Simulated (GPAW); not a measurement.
# BN: what the settings do to the optical spectrum, part 2 of 2

Aim: to see which settings the spectrum of BN depends on, and what each costs. The cell comes from an older database entry, whose edges can differ from later determinations, mostly by under a per cent.

GPAW 26.7.0; DFT, LDA, plane-wave PAW (GPAW data sets), scalar-relativistic, RPA, optical limit.

So far, electronic dielectric constant ε∞, mean over x, y and z (by symmetry where fewer were run): step 4 (dielectric function, RPA) 4.17.

The database entry behind the starting cell differs from later determinations by our own check (about 0.3 % short, minor phase), so it need not match the best structure at ambient conditions.

**6. ALDA kernel (continued)**

Level of this step: DFT, LDA, plane-wave PAW (GPAW data sets), scalar-relativistic, linear-response TDDFT with the ALDA kernel, optical limit (GPAW).

The Im ε has structure finer than the step of the table below, so its rows give means over 1 eV, whole bins alone (the curve runs from 0 to 25.0 eV). Peaks (eV: height): base run 4.6: 6.50, 5.2: 13.4, 5.9: 17.0, 6.4: 5.96, 14.0: 9.99, 14.5: 9.84, 16.0: 4.68; ALDA kernel 4.6: 7.01, 5.2: 14.1, 5.8: 17.1, 6.4: 5.90, 14.0: 10.3, 14.5: 9.98, 17.4: 4.76.

The runs together. The Im ε by photon energy; means over each step:

```
photon energy (eV)  base run  ALDA kernel
                 1   0.00904      0.00941
                 2    0.0226       0.0236
                 3    0.0554       0.0582
                 4     0.636        0.691
                 5      7.95         8.45
                 6      7.79         7.84
                 7      2.77         2.75
                 8      1.50         1.51
                 9     0.748        0.748
                10     0.719        0.729
                11     0.754        0.769
                12     0.809        0.842
                13      4.82         5.15
                14      7.48         7.66
                15      5.13         5.15
                16      2.86         2.87
                17      3.11         3.15
                18      2.11         2.05
                19      1.58         1.56
                20      1.42         1.38
                21      1.14         1.10
                22      1.06         1.03
                23     0.760        0.717
                24     0.421        0.402
```

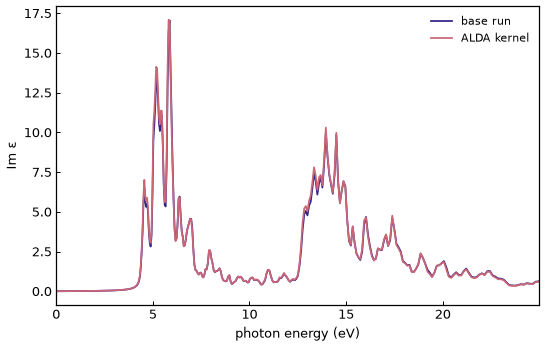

Im ε, plotted against photon energy.

ε∞ along x goes from 4.90 to 4.99, at about the same cost with the bands' step included (this step alone took 10 s, against 9.8 s). The two runs hold different numbers of directions, so their times don't compare closely.

**7. Fewer bands**

How many empty bands does the window need?

This step: DFT, LDA, plane-wave PAW (GPAW data sets), scalar-relativistic, RPA, optical limit (GPAW 26.7.0).

df.py reads:

```python
from gpaw.response.df import DielectricFunction

df = DielectricFunction('full.gpw', frequencies={'type': 'nonlinear', 'domega0': 0.03, 'omega2': 8},
                        ecut=50,
                        eta=0.05,
                        nbands=14,
                        txt='df.txt')
for direction in ['x']:
    df.get_dielectric_function(xc='RPA', direction=direction, filename=f'df_{direction}.csv')
```

The run is started by

```sh
$ OMP_NUM_THREADS=1 python df.py
```

Numbers of over 12 decimals in the logs are rounded to 6 here.

What it wrote:

```text
Using integrator: PointIntegrator
NonLinearFrequencyDescriptor(from 0.000 to 32.976 eV, 407 points)
Nonperiodic BCs:  [False False False]
Using integrator: PointIntegrator
NonLinearFrequencyDescriptor(from 0.000 to 32.976 eV, 407 points)
Nonperiodic BCs:  [False False False]

Calculating chi0 body with:
    Ground state adapter containing:
    Number of spins: 1
    Number of kpoints: 864
    Number of irreducible kpoints: 242
    Number of completely occupied states: 8
    Number of partially occupied states: 8

    Linear response parametrization:
    q_c: [0.0, 0.0, 0.0]
[...]
Calculating chi0 optical extensions with:
    Ground state adapter containing:
    Number of spins: 1
    Number of kpoints: 864
    Number of irreducible kpoints: 242
    Number of completely occupied states: 8
    Number of partially occupied states: 8

    Linear response parametrization:
    Number of frequency points: 407
    Planewave cutoff: 50.0
    Number of bands: 14
    Number of planewaves: 37
    Broadening (eta): 0.05
Integrating chi0 head and wings.

Symmetries of q_c:
    Direct symmetries (Uq -> q): 4
    Indirect symmetries (TUq -> q): 0
In total 4 allowed symmetries.

242 groups of equivalent kpoints. 71.990741% reduction.

Integral kind: spectral function wings
```

Wall time 5.7 s (1 thread of Arm Neoverse V2, shared host); peak memory 0.23 GiB.

This step gave:

| Item | Value |
| --- | --- |
| electronic dielectric constant ε∞ along x | 4.606 |
| centre of weight of the strongest loss peak in the window | 8.078 eV |

The runs together. Im ε against photon energy; read off at these points:

```
photon energy (eV)  base run  fewer bands
               0.0         0            0
               1.0   0.00888      0.00886
               2.0    0.0220       0.0220
               3.0    0.0522       0.0522
               4.0     0.218        0.218
               4.6      5.77         5.75
               5.0      7.34         7.23
               5.2      13.3         13.3
               5.9      15.1         15.5
               6.0      9.27         9.61
               7.0      4.40         4.56
               8.0      2.28         2.36
               9.0     0.766        0.778
              10.0     0.694        0.707
              11.0      1.32         1.33
              12.0     0.744            -
              13.0      4.77            -
              14.0      9.14            -
              14.5      9.64            -
              15.0      5.72            -
              16.0      4.53            -
              17.0      3.32            -
              18.0      1.84            -
              19.0      2.02            -
              20.0      1.83            -
              21.0      1.11            -
              22.0      1.12            -
              23.0     0.793            -
              24.0     0.430            -
```

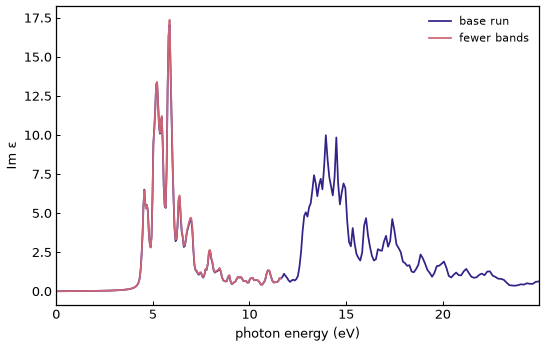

Im ε, plotted against photon energy.

ε∞ along x goes from 4.90 to 4.61, at about the same cost with the bands' step included (this step alone took 5.7 s, against 9.8 s). The two runs hold different numbers of directions, so their times don't compare closely.

**8. Cost and result**

Times include the step that made the bands; memory is that of the last step alone.

Times are for 1 thread of Arm Neoverse V2, shared host. The series side by side:

```
no.                       run  electronic dielectric constant ε∞ along x  time  memory (GiB)
  1  dielectric function, RPA                                      4.898  77 s          0.23
  2        scissors of 0.5 eV                                      4.660  77 s          0.23
  3               ALDA kernel                                      4.994  78 s           0.3
  4               fewer bands                                      4.606  73 s          0.23
```

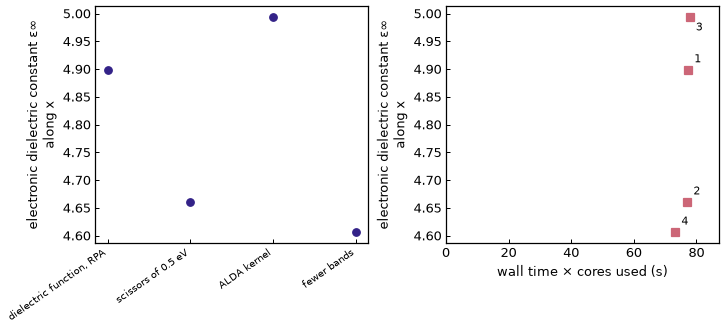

The series as plots; the last panel sets the first result against cost, with the runs numbered as in the table.

**9. What came out**

```yaml
electronic_dielectric_constant_eps_infinity_mean_over_x_y_and_z_by_symmetry_where_fewer_were_run_rpa: 4.17
```

What this shows: ε∞ moves most in “fewer bands, E ∥ x” (-6 %), “scissors of 0.5 eV, E ∥ x” (-5 %) and “ALDA kernel, E ∥ x” (+2 %). On the mesh the gap is 3.96 eV and the least direct gap 4.42 eV, so on this mesh the band edges lie at different points. Across the runs of step 8 the electronic dielectric constant ε∞ along x runs from 4.61 (fewer bands) to 4.99 (ALDA kernel). In the base spectrum excitons and phonon-assisted transitions are missing; LDA gaps are as a rule too small, which pulls the onset down and ε∞ up. In the base run the sum runs over mesh points 0.24 Å⁻¹ apart with no interpolation, so peaks are partly noise of the mesh and static values carry its error.

[Machine, clock and banner lines and Python warnings are left out of the logs.]

[Logs are printed without paths, hosts, clocks, repeated set-up lines and the standing remarks that a program may print on its own settings, such as how far it seeks lower states.]

[Hosts, paths, dates, database ids (printed as entryN), source tags and the programs' standing remarks are cut or masked in the printed files.]
